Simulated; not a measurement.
# SnO2 (Cassiterite): band edges against volume

How do the gap and the masses of SnO2 (Cassiterite) follow its volume? The cell was relaxed beforehand at this level; its volume lies 1.3 % over that of the starting entry.

Method: DFT r2SCAN, scalar-relativistic, plane waves, PAW; PAW set soft_1.

## 1. The structure

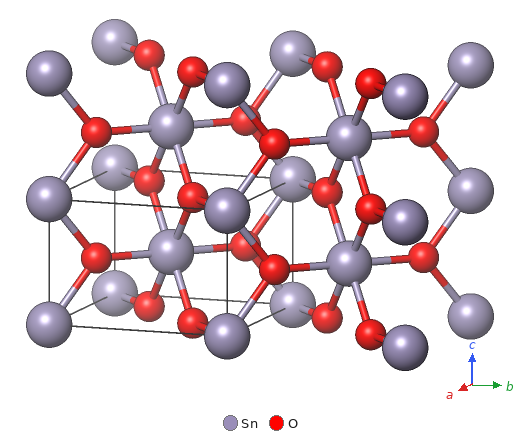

The cell as given, slightly off an axis (tin purple, oxygen red). 1×2×2 cells are drawn. Some periodic images of atoms are drawn too.

## 2. Tight relaxation

The runs that follow take small differences, which need a base closer to rest than an ordinary relaxation gives.

input.yaml

```yaml
crystal:
  lattice:
    - [4.7582826522, 0.0, 0.0]
    - [0.0, 4.7582826522, 0.0]
    - [0.0, 0.0, 3.2000342775]
  atoms:
    - { symbol: Sn, position: [0.0, 0.0, 0.0] }
    - { symbol: Sn, position: [0.5, 0.5, 0.5] }
    - { symbol: O, position: [0.3059045337, 0.3059045337, 0.0] }
    - { symbol: O, position: [0.1940954663, 0.8059045337, 0.5] }
    - { symbol: O, position: [0.6940954663, 0.6940954663, 0.0] }
    - { symbol: O, position: [0.8059045337, 0.1940954663, 0.5] }
kpoints:
  mp_grid: { grid: [6, 6, 8] }
hamiltonian:
  xc: r2scan
  pseudopotentials: { kind: paw, paw: { folder: soft_1 } }
scf:
  occupations: { method: fixed }
output:
  forces: true
  stress: true
  eigenvalues: true
basis:
  ecutwfc: 600.0
relax:
  adjacent_minimum: "off"
  f_tol: 0.001
  max_steps: 60
  cell: { stress_tol: 0.01 }
```

On the command line:

```console
dft run input.yaml --threads 4 --pin off --max-ram 9216MiB --backend cpu --events-out ev --progress --plain --runs-dir out
```

Numbers of over 12 decimals in the logs are rounded to 6 here.

The program printed:

```text
Engine: dft, x86_64-unknown-linux-gnu
Pseudopotentials: kind: paw
Pseudopotential: Sn, paw, valence charge 14, recommended cutoff 500 eV (meta_gga), soft_1/Sn.paw
Pseudopotential: O, paw, valence charge 6, recommended cutoff 500 eV (meta_gga), soft_1/O.paw
Functional definition: r2SCAN
  parameter k0 = 0.174
  parameter k1 = 0.065
  parameter a1 = 4.9479
[...]
cell:  # Å, volume = 72.4528 Å³
    - [4.7582826522, 0.0, 0.0]
    - [0.0, 4.7582826522, 0.0]
    - [0.0, 0.0, 3.2000342775]
  atoms:
    - { symbol: Sn, position: [0.0, 0.0, 0.0] }
    - { symbol: Sn, position: [0.5, 0.5, 0.500000] }
    - { symbol: O, position: [0.3059045337, 0.3059045337, 0.0] }
    - { symbol: O, position: [0.194095, 0.8059045337, 0.500000] }
    - { symbol: O, position: [0.694095, 0.694095, 0.0] }
    - { symbol: O, position: [0.8059045337, 0.194095, 0.500000] }
[key lines of the parts left out:]
SCF converged after 5 iterations
Free energy (F): -14352.578979 eV
Fermi energy:    8.933441 eV
P = ⅓ Tr σ = 0.0028 GPa (0.028 kbar)
```

Wall time 30 s (4 threads of Intel Xeon at 2.50GHz (Skylake/Cascade Lake), shared host); peak memory 0.67 GiB.

Little changed from the start: no atom moved by 0.005 Å and no cell edge by 0.1 %.

Numbers from this step:

| Quantity | Value |
| --- | --- |
| free energy | -14352.5790 eV |
| pressure | 0.002778 GPa |
| energy per atom | -2392.0965 eV |
| volume per atom | 12.08 Å³/atom |
| VBM k | 0, 0, 0 |
| CBM k | 0, 0, 0 |
| gap on the ground-state mesh | 1.794 eV |
| direct gap on the ground-state mesh | 1.794 eV |

## 3. Cell, V/V0 = 1

Only what the input leaves free is relaxed, among it some of the cell's degrees of freedom.

The unstrained member of the series.

input.yaml, as its differences from that of step 2:

```diff
@@ -18,3 +18,3 @@
 scf:
-  occupations: { method: fixed }
+  occupations: { method: gaussian, width: 0.02 }
 output:
@@ -29,2 +29,2 @@
   max_steps: 60
-  cell: { stress_tol: 0.01 }
+  cell: { stress_tol: 0.02, fix: [volume] }
```

The program printed:

```text
[...]
Crystal: 6 atoms, lattice volume = 72.453 Å³
Basis set: ecut = 600 eV, 2441 PW (Γ), exchange–correlation on 160×160×108 points (64 copies of the dense FFT grid, shifted against one another)
Bands: 32, of which v1, the nominal top of the filled ones, is band 26 counted from 1 (25 counted from 0)
Symmetry: 16 space group operations
[...]
k-points: 50 of 288
[...]
cell:  # Å, volume = 72.4528 Å³
    - [4.7582826522, 0.0, 0.0]
    - [0.0, 4.7582826522, 0.0]
    - [0.0, 0.0, 3.2000342775]
  atoms:
    - { symbol: Sn, position: [0.0, 0.0, 0.0] }
    - { symbol: Sn, position: [0.5, 0.5, 0.500000] }
    - { symbol: O, position: [0.3059045337, 0.3059045337, 0.0] }
    - { symbol: O, position: [0.194095, 0.8059045337, 0.500000] }
    - { symbol: O, position: [0.694095, 0.694095, 0.0] }
    - { symbol: O, position: [0.8059045337, 0.194095, 0.500000] }
[key lines of the parts left out:]
SCF converged after 4 iterations
Free energy (F): -14352.578979 eV
Fermi energy:    9.830667 eV
P = ⅓ Tr σ = 0.0028 GPa (0.028 kbar)
```

It took 30 s on 4 threads; peak memory 0.68 GiB; 90 s of CPU time.

Little changed from the start: no atom moved by 0.005 Å and no cell edge by 0.1 %.

The pressure is 0.00 GPa.

## 4. Band edges, V/V0 = 1

The curvature is taken from levels at small steps around each extremum, in 13 directions and at two step lengths.

input.yaml, the sections that differ from step 3:

```yaml
scf:
  occupations: { method: gaussian, width: 0.01 }
  n_extra_bands: 12
output:
  eigenvalues: true
  eigenstates:
    kpoints:
      - [0.0, 0.0, 0.0]
      - [0.006058434, 0.0, 0.0]
      - [0.0, 0.006058434, 0.0]
      - [0.0, 0.0, 0.00407441]
      - [0.00428396, 0.00428396, 0.0]
      - [0.00428396, -0.00428396, 0.0]
      - [0.00428396, 0.0, 0.002881043]
      - [0.00428396, 0.0, -0.002881043]
      [... 98 more points cut here ...]
checkpoint:
  read: start.run
  write: ck
  compress: false
  write_wavefunctions: false
  write_every: 100000
# crystal, kpoints, hamiltonian, basis: as in step 3
# relax: removed
```

The program printed:

```text
[...]
Crystal: 6 atoms, lattice volume = 72.453 Å³
Basis set: ecut = 600 eV, 2441 PW (Γ), exchange–correlation on 160×160×108 points (64 copies of the dense FFT grid, shifted against one another)
Bands: 38, of which v1, the nominal top of the filled ones, is band 26 counted from 1 (25 counted from 0)
Symmetry: 16 space group operations
[...]
k-points: 50 of 288
[...]
--- Band table (eV; the first three rows and the last of 50) ---
  k-point 0: bands = [... 22 lower, 7.7365, 8.1652, 8.1652, 8.9334, 10.7279, 15.7753, 15.9895, 15.9895, ... 8 higher]
  k-point 1: bands = [... 22 lower, 7.1720, 8.1987, 8.1987, 8.8021, 11.6617, 16.0993, 16.6470, 16.6470, ... 8 higher]
  k-point 2: bands = [... 22 lower, 6.4925, 8.0944, 8.0944, 8.4312, 13.3023, 16.5827, 18.1185, 18.1185, ... 8 higher]
  k-point 49: bands = [... 22 lower, 7.9847, 7.9847, 8.0855, 8.0855, 14.4681, 14.4681, 18.5860, 18.5860, ... 8 higher]
[key lines of the parts left out:]
SCF converged after 2 iterations
Free energy (F): -14352.578979 eV
Fermi energy:    9.830664 eV
```

Run time: 23 s. Hardware: 4 threads; peak memory 0.66 GiB.

Principal masses from central differences at 0.008 and 0.03 1/Å; none where several bands meet, where no mass tensor could be fitted or where the gap at the point is too small for a parabola. Band extrema:

| band | point | k1 | k2 | k3 | valleys in the zone | degeneracy | E - E_VBM (eV) | direct gap there (eV) | m1 (m_e) | m2 (m_e) | m3 (m_e) | DOS mass of one valley (m_e) | conductivity mass (m_e) | non-parabolicity (1/eV) |
| --- | --- | --- | --- | --- | --- | --- | --- | --- | --- | --- | --- | --- | --- | --- |
| conduction | Γ | 0 | 0 | 0 | 1 | 1 | 1.794 | 1.794 | 0.194 | 0.23 | 0.23 | 0.217 | 0.217 | - |
| valence | Γ | 0 | 0 | 0 | 1 | 1 | 0 | 1.794 | 1.31 | 1.31 | 1.73 | 1.44 | 1.42 | - |

The gap is 1.794 eV.

## 5. Cell, V/V0 = 0.98

The volume is imposed; shape and ions relax where symmetry leaves them free.

The cell differs from the one that the last finished run ended in (a 4.758 → 4.726 Å, b 4.758 → 4.726 Å, c 3.200 → 3.179 Å).

input.yaml

```yaml
crystal:
  lattice:
    - [4.7263469071, 0.0, 0.0]
    - [0.0, 4.7263469071, 0.0]
    - [0.0, 0.0, 3.1785568903]
  atoms:
    - { symbol: Sn, position: [0.0, 0.0, 0.0] }
    - { symbol: Sn, position: [0.5, 0.5, 0.5] }
    - { symbol: O, position: [0.3059045337, 0.3059045337, 0.0] }
    - { symbol: O, position: [0.1940954663, 0.8059045337, 0.5] }
    - { symbol: O, position: [0.6940954663, 0.6940954663, 0.0] }
    - { symbol: O, position: [0.8059045337, 0.1940954663, 0.5] }
kpoints:
  mp_grid: { grid: [6, 6, 8] }
hamiltonian:
  xc: r2scan
  pseudopotentials: { kind: paw, paw: { folder: soft_1 } }
scf:
  occupations: { method: gaussian, width: 0.02 }
output:
  forces: true
  stress: true
  eigenvalues: true
basis:
  ecutwfc: 600.0
relax:
  adjacent_minimum: "off"
  f_tol: 0.001
  max_steps: 60
  cell: { stress_tol: 0.02, fix: [volume] }
```

The program printed:

```text
[...]
Crystal: 6 atoms, lattice volume = 71.004 Å³
Basis set: ecut = 600 eV, 2393 PW (Γ), exchange–correlation on 160×160×108 points (64 copies of the dense FFT grid, shifted against one another)
Bands: 32, of which v1, the nominal top of the filled ones, is band 26 counted from 1 (25 counted from 0)
Symmetry: 16 space group operations
[...]
k-points: 50 of 288
[...]
cell:  # Å, volume = 71.0037 Å³
    - [4.719252, 0.0, 0.0]
    - [0.0, 4.719252, 0.0]
    - [0.0, 0.0, 3.188121]
  atoms:
    - { symbol: Sn, position: [0, 0, 0.0] }
    - { symbol: Sn, position: [0.5, 0.5, 0.5] }
    - { symbol: O, position: [0.305568, 0.305568, 0.0] }
    - { symbol: O, position: [0.194432, 0.805568, 0.5] }
    - { symbol: O, position: [0.694432, 0.694432, 0.0] }
    - { symbol: O, position: [0.805568, 0.194432, 0.5] }
[key lines of the parts left out:]
SCF converged after 5 iterations
Free energy (F): -14352.559830 eV
Fermi energy:    10.247552 eV
P = ⅓ Tr σ = 4.3179 GPa (43.179 kbar)
```

It took 55 s on 4 threads; peak memory 0.69 GiB.

The steps of the relaxation:

| step | energy less that of the first step (eV) | largest force component (eV/Å) | pressure (GPa) | volume (Å³) |
| --- | --- | --- | --- | --- |
| 1 | 0.0000 | 0.0520 | 4.57 | 71.00 |
| 2 | -0.0009 | 0.0397 | 4.42 | 71.00 |
| 3 | -0.0011 | 0.0114 | 4.31 | 71.00 |
| 4 | -0.0012 | 0.0000 | 4.32 | 71.00 |
| 5* | -0.0012 | 0.0000 | 4.32 | 71.00 |

Relaxation steps marked * repeat the geometry before them on a plane-wave basis chosen anew for their cell, so energy and pressure can jump there.

Forces are held to the 16 operations that the run works with; a distortion that breaks them can't arise in this run.

| conventional cell, symmetrised | before | after | change |
| --- | --- | --- | --- |
| a (Å) | 4.726 | 4.719 | -0.2 % |
| b (Å) | 4.726 | 4.719 | -0.2 % |
| c (Å) | 3.179 | 3.188 | +0.3 % |
| volume (Å³/atom) | 11.83 | 11.83 | +0.0 % |

Final coordinates:

```cif
data_structure
_symmetry_space_group_name_H-M 'P 1'
_symmetry_Int_Tables_number 1
_cell_length_a 4.7193
_cell_length_b 4.7193
_cell_length_c 3.1881
_cell_angle_alpha 90.000
_cell_angle_beta 90.000
_cell_angle_gamma 90.000
_cell_volume 71.00
loop_
_atom_site_label
_atom_site_type_symbol
_atom_site_fract_x
_atom_site_fract_y
_atom_site_fract_z
_atom_site_occupancy
Sn1 Sn 0.00000 0.00000 0.00000 1
Sn2 Sn 0.50000 0.50000 0.50000 1
O3 O 0.30557 0.30557 0.00000 1
O4 O 0.19443 0.80557 0.50000 1
O5 O 0.69443 0.69443 0.00000 1
O6 O 0.80557 0.19443 0.50000 1
```

The pressure is 4.32 GPa.

## 6. Band edges, V/V0 = 0.98

input.yaml

```yaml
crystal:
  lattice:
    - [4.7192524729, 0.0, 0.0]
    - [0.0, 4.7192524729, 0.0]
    - [0.0, 0.0, 3.1881206984]
  atoms:
    - { symbol: Sn, position: [0.0, 0.0, 0.0] }
    - { symbol: Sn, position: [0.5, 0.5, 0.5] }
    - { symbol: O, position: [0.305568222, 0.305568222, 0.0] }
    - { symbol: O, position: [0.194431778, 0.805568222, 0.5] }
    - { symbol: O, position: [0.694431778, 0.694431778, 0.0] }
    - { symbol: O, position: [0.805568222, 0.194431778, 0.5] }
kpoints:
  mp_grid: { grid: [6, 6, 8] }
hamiltonian:
  xc: r2scan
  pseudopotentials: { kind: paw, paw: { folder: soft_1 } }
scf:
  occupations: { method: gaussian, width: 0.01 }
  n_extra_bands: 12
output:
  eigenvalues: true
  eigenstates:
    kpoints:
      - [0.0, 0.0, 0.0]
      - [0.006008739, 0.0, 0.0]
      - [0.0, 0.006008739, 0.0]
      - [0.0, 0.0, 0.004059241]
      - [0.00424882, 0.00424882, 0.0]
      - [0.00424882, -0.00424882, 0.0]
      - [0.00424882, 0.0, 0.002870317]
      - [0.00424882, 0.0, -0.002870317]
      [... 98 more points cut here ...]
basis:
  ecutwfc: 600.0
checkpoint:
  read: start.run
  write: ck
  compress: false
  write_wavefunctions: false
  write_every: 100000
```

The program printed:

```text
[...]
Crystal: 6 atoms, lattice volume = 71.004 Å³
Basis set: ecut = 600 eV, 2401 PW (Γ), exchange–correlation on 160×160×108 points (64 copies of the dense FFT grid, shifted against one another)
Bands: 38, of which v1, the nominal top of the filled ones, is band 26 counted from 1 (25 counted from 0)
Symmetry: 16 space group operations
[...]
k-points: 50 of 288
[...]
--- Band table (eV; the first three rows and the last of 50) ---
  k-point 0: bands = [... 22 lower, 8.0399, 8.4564, 8.4564, 9.2376, 11.2575, 16.2468, 16.3783, 16.3783, ... 8 higher]
  k-point 1: bands = [... 22 lower, 7.4648, 8.4925, 8.4925, 9.1007, 12.1754, 16.5850, 17.0442, 17.0442, ... 8 higher]
  k-point 2: bands = [... 22 lower, 6.8291, 8.3853, 8.3853, 8.7150, 13.8223, 17.1043, 18.5354, 18.5354, ... 8 higher]
  k-point 49: bands = [... 22 lower, 8.2779, 8.2779, 8.3729, 8.3729, 14.9806, 14.9806, 19.0108, 19.0108, ... 8 higher]
[key lines of the parts left out:]
SCF converged after 2 iterations
Free energy (F): -14352.559830 eV
Fermi energy:    10.247550 eV
```

It took 21 s on 4 threads; peak memory 0.65 GiB; 77 s of CPU time.

Principal masses from central differences at 0.008 and 0.03 1/Å; none where several bands meet, where no mass tensor could be fitted or where the gap at the point is too small for a parabola. Band extrema:

| band | point | k1 | k2 | k3 | valleys in the zone | degeneracy | E - E_VBM (eV) | direct gap there (eV) | m1 (m_e) | m2 (m_e) | m3 (m_e) | DOS mass of one valley (m_e) | conductivity mass (m_e) | non-parabolicity (1/eV) |
| --- | --- | --- | --- | --- | --- | --- | --- | --- | --- | --- | --- | --- | --- | --- |
| conduction | Γ | 0 | 0 | 0 | 1 | 1 | 2.02 | 2.02 | 0.202 | 0.24 | 0.24 | 0.227 | 0.226 | - |
| valence | Γ | 0 | 0 | 0 | 1 | 1 | 0 | 2.02 | 1.3 | 1.3 | 1.67 | 1.41 | 1.4 | - |

The gap is 2.020 eV, +225 meV against the first member of the series.

## 7. Cell, V/V0 = 1.02

The cell differs from the one that the last finished run ended in (a 4.719 → 4.790 Å, b 4.719 → 4.790 Å, c 3.188 → 3.221 Å).

input.yaml

```yaml
crystal:
  lattice:
    - [4.7897953762, 0.0, 0.0]
    - [0.0, 4.7897953762, 0.0]
    - [0.0, 0.0, 3.2212271751]
  atoms:
    - { symbol: Sn, position: [0.0, 0.0, 0.0] }
    - { symbol: Sn, position: [0.5, 0.5, 0.5] }
    - { symbol: O, position: [0.3059045337, 0.3059045337, 0.0] }
    - { symbol: O, position: [0.1940954663, 0.8059045337, 0.5] }
    - { symbol: O, position: [0.6940954663, 0.6940954663, 0.0] }
    - { symbol: O, position: [0.8059045337, 0.1940954663, 0.5] }
kpoints:
  mp_grid: { grid: [6, 6, 8] }
hamiltonian:
  xc: r2scan
  pseudopotentials: { kind: paw, paw: { folder: soft_1 } }
scf:
  occupations: { method: gaussian, width: 0.02 }
output:
  forces: true
  stress: true
  eigenvalues: true
basis:
  ecutwfc: 600.0
relax:
  adjacent_minimum: "off"
  f_tol: 0.001
  max_steps: 60
  cell: { stress_tol: 0.02, fix: [volume] }
```

The program printed:

```text
[...]
Crystal: 6 atoms, lattice volume = 73.902 Å³
Basis set: ecut = 600 eV, 2481 PW (Γ), exchange–correlation on 160×160×108 points (64 copies of the dense FFT grid, shifted against one another)
Bands: 32, of which v1, the nominal top of the filled ones, is band 26 counted from 1 (25 counted from 0)
Symmetry: 16 space group operations
[...]
k-points: 50 of 288
[...]
cell:  # Å, volume = 73.9018 Å³
    - [4.797424, 0, 0.0]
    - [0, 4.797424, 0.0]
    - [0.0, 0.0, 3.210990]
  atoms:
    - { symbol: Sn, position: [0, 0, 0.0] }
    - { symbol: Sn, position: [0.500000, 0.500000, 0.500000] }
    - { symbol: O, position: [0.306316, 0.306316, 0.0] }
    - { symbol: O, position: [0.193684, 0.806316, 0.500000] }
    - { symbol: O, position: [0.693684, 0.693684, 0.0] }
    - { symbol: O, position: [0.806316, 0.193684, 0.500000] }
[key lines of the parts left out:]
SCF converged after 4 iterations
Free energy (F): -14352.561428 eV
Fermi energy:    9.431510 eV
P = ⅓ Tr σ = -3.8042 GPa (-38.042 kbar)
```

Elapsed: 49 s, on 4 threads; peak memory 0.69 GiB; 2.9 min of CPU time.

The steps of the relaxation:

| step | energy less that of the first step (eV) | largest force component (eV/Å) | pressure (GPa) | volume (Å³) |
| --- | --- | --- | --- | --- |
| 1 | 0.0000 | 0.0481 | -4.07 | 73.90 |
| 2 | -0.0008 | 0.0419 | -3.93 | 73.90 |
| 3 | -0.0012 | 0.0121 | -3.78 | 73.90 |
| 4 | -0.0012 | 0.0000 | -3.80 | 73.90 |
| 5* | -0.0012 | 0.0001 | -3.80 | 73.90 |

Relaxation steps marked * repeat the geometry before them on a plane-wave basis chosen anew for their cell, so energy and pressure can jump there.

Forces are held to the 16 operations that the run works with; a distortion that breaks them can't arise in this run.

| conventional cell, symmetrised | before | after | change |
| --- | --- | --- | --- |
| a (Å) | 4.790 | 4.797 | +0.2 % |
| b (Å) | 4.790 | 4.797 | +0.2 % |
| c (Å) | 3.221 | 3.211 | -0.3 % |
| volume (Å³/atom) | 12.32 | 12.32 | -0.0 % |

Final coordinates:

```xyz
6
Lattice="4.7974 0.0000 0.0000 0.0000 4.7974 0.0000 0.0000 0.0000 3.2110" Properties=species:S:1:pos:R:3 pbc="T T T"
Sn    0.0000    0.0000    0.0000
Sn    2.3987    2.3987    1.6055
O     1.4695    1.4695    0.0000
O     0.9292    3.8682    1.6055
O     3.3279    3.3279    0.0000
O     3.8682    0.9292    1.6055
```

The pressure is -3.80 GPa.

## 8. Band edges, V/V0 = 1.02

input.yaml

```yaml
crystal:
  lattice:
    - [4.7974243297, 0.0, 0.0]
    - [0.0, 4.7974243297, 0.0]
    - [0.0, 0.0, 3.2109904101]
  atoms:
    - { symbol: Sn, position: [0.0, 0.0, 0.0] }
    - { symbol: Sn, position: [0.5, 0.5, 0.5] }
    - { symbol: O, position: [0.3063155084, 0.3063155084, 0.0] }
    - { symbol: O, position: [0.1936844916, 0.8063155084, 0.5] }
    - { symbol: O, position: [0.6936844916, 0.6936844916, 0.0] }
    - { symbol: O, position: [0.8063155084, 0.1936844916, 0.5] }
kpoints:
  mp_grid: { grid: [6, 6, 8] }
hamiltonian:
  xc: r2scan
  pseudopotentials: { kind: paw, paw: { folder: soft_1 } }
scf:
  occupations: { method: gaussian, width: 0.01 }
  n_extra_bands: 12
output:
  eigenvalues: true
  eigenstates:
    kpoints:
      - [0.0, 0.0, 0.0]
      - [0.00610827, 0.0, 0.0]
      - [0.0, 0.00610827, 0.0]
      - [0.0, 0.0, 0.00408836]
      - [0.004319199, 0.004319199, 0.0]
      - [0.004319199, -0.004319199, 0.0]
      - [0.004319199, 0.0, 0.002890907]
      - [0.004319199, 0.0, -0.002890907]
      [... 98 more points cut here ...]
basis:
  ecutwfc: 600.0
checkpoint:
  read: start.run
  write: ck
  compress: false
  write_wavefunctions: false
  write_every: 100000
```

The program printed:

```text
[...]
Crystal: 6 atoms, lattice volume = 73.902 Å³
Basis set: ecut = 600 eV, 2481 PW (Γ), exchange–correlation on 160×160×108 points (64 copies of the dense FFT grid, shifted against one another)
Bands: 38, of which v1, the nominal top of the filled ones, is band 26 counted from 1 (25 counted from 0)
Symmetry: 16 space group operations
[...]
k-points: 50 of 288
[...]
--- Band table (eV; the first three rows and the last of 50) ---
  k-point 0: bands = [... 22 lower, 7.4462, 7.8838, 7.8838, 8.6394, 10.2236, 15.3165, 15.6160, 15.6160, ... 8 higher]
  k-point 1: bands = [... 22 lower, 6.8907, 7.9155, 7.9155, 8.5136, 11.1733, 15.6274, 16.2653, 16.2653, ... 8 higher]
  k-point 2: bands = [... 22 lower, 6.1673, 7.8144, 7.8144, 8.1571, 12.8071, 16.0784, 17.7167, 17.7167, ... 8 higher]
  k-point 49: bands = [... 22 lower, 7.7007, 7.7007, 7.8080, 7.8080, 13.9808, 13.9808, 18.1680, 18.1680, ... 8 higher]
[key lines of the parts left out:]
SCF converged after 2 iterations
Free energy (F): -14352.561428 eV
Fermi energy:    9.431507 eV
```

It took 20 s on 4 threads; peak memory 0.66 GiB.

Principal masses from central differences at 0.008 and 0.03 1/Å; none where several bands meet, where no mass tensor could be fitted or where the gap at the point is too small for a parabola. Band extrema:

| band | point | k1 | k2 | k3 | valleys in the zone | degeneracy | E - E_VBM (eV) | direct gap there (eV) | m1 (m_e) | m2 (m_e) | m3 (m_e) | DOS mass of one valley (m_e) | conductivity mass (m_e) | non-parabolicity (1/eV) |
| --- | --- | --- | --- | --- | --- | --- | --- | --- | --- | --- | --- | --- | --- | --- |
| conduction | Γ | 0 | 0 | 0 | 1 | 1 | 1.584 | 1.584 | 0.186 | 0.22 | 0.22 | 0.208 | 0.208 | - |
| valence | Γ | 0 | 0 | 0 | 1 | 1 | 0 | 1.584 | 1.33 | 1.33 | 1.79 | 1.47 | 1.45 | - |

The gap is 1.584 eV, -210 meV against the first member of the series.

(Part 1 of 3 ends here.)

[Launcher and loader lines and one remark on files are left out of these logs.]

[Logs are printed without paths, hosts, clocks, repeated set-up lines and the standing remarks that a program may print on its own settings, such as how far it seeks lower states.]

[Hosts, paths, dates, database ids (printed as entryN), source tags and the programs' standing remarks are cut or masked in the printed files.]
